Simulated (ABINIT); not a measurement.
# Lattice vibrations of Ba along high-symmetry lines

Barium (Ba), cubic, space group Im3̄m (No. 229); a = 5.028 Å. The phonons were computed with PBE in ABINIT by linear response on a 4 × 4 × 4 mesh of wavevectors (a plane-wave cutoff of 585 eV and 8 × 8 × 8 k-points), at the computed lattice constants.

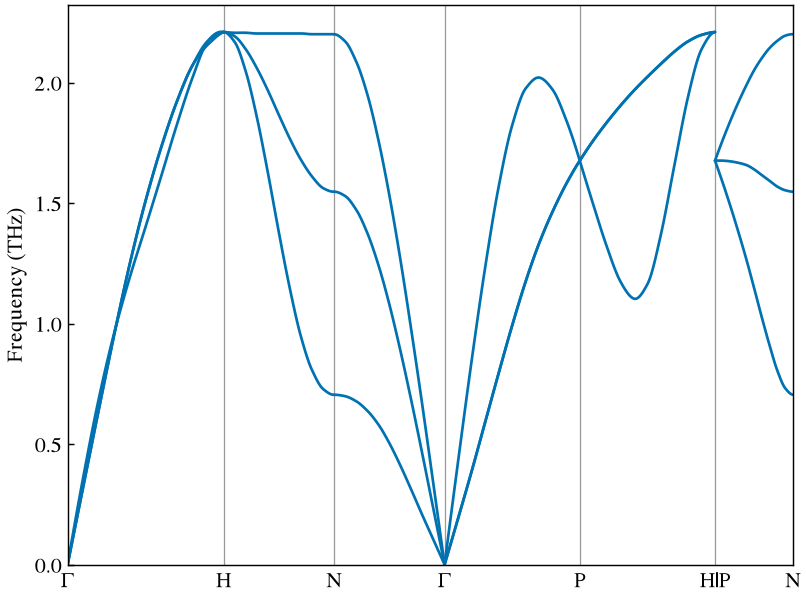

There is one atom in the primitive cell, so all three branches are acoustic. The highest frequency on these lines is 2.21 THz, at H. Along Γ–P, for example, the two lowest branches coincide: they are the transverse acoustic pair, which reaches 1.68 THz at P. The slopes of the acoustic branches next to Γ give speeds of sound towards H of 1.6 km/s for the two transverse waves and 1.8 km/s for the longitudinal one.

| point | frequencies (THz) |
| --- | --- |
| Γ | 0.00 (3×) |
| H | 2.21 (3×) |
| N | 0.70, 1.55, 2.20 |
| P | 1.68 (3×) |

Wall times in the study that this comes from, which may hold more runs than are used here (ABINIT, PBE, Ba, 1 atom, k-mesh 8×8×8, cutoff 21.5 Ha), on shared hosts:

| run | q-mesh | hardware | wall time |
| --- | --- | --- | --- |
| single point | – | 4 MPI ranks of Arm Neoverse V2 | 6 s |
| phonons by linear response | 4×4×4 | 4 MPI ranks of Arm Neoverse V2 | 9.2 min |
| phonon dispersion | 4×4×4 | 1 thread of Arm Neoverse V2 | 0.49 s |

Each time is that of one step. Some steps read the files of earlier runs, which need not all be listed here.
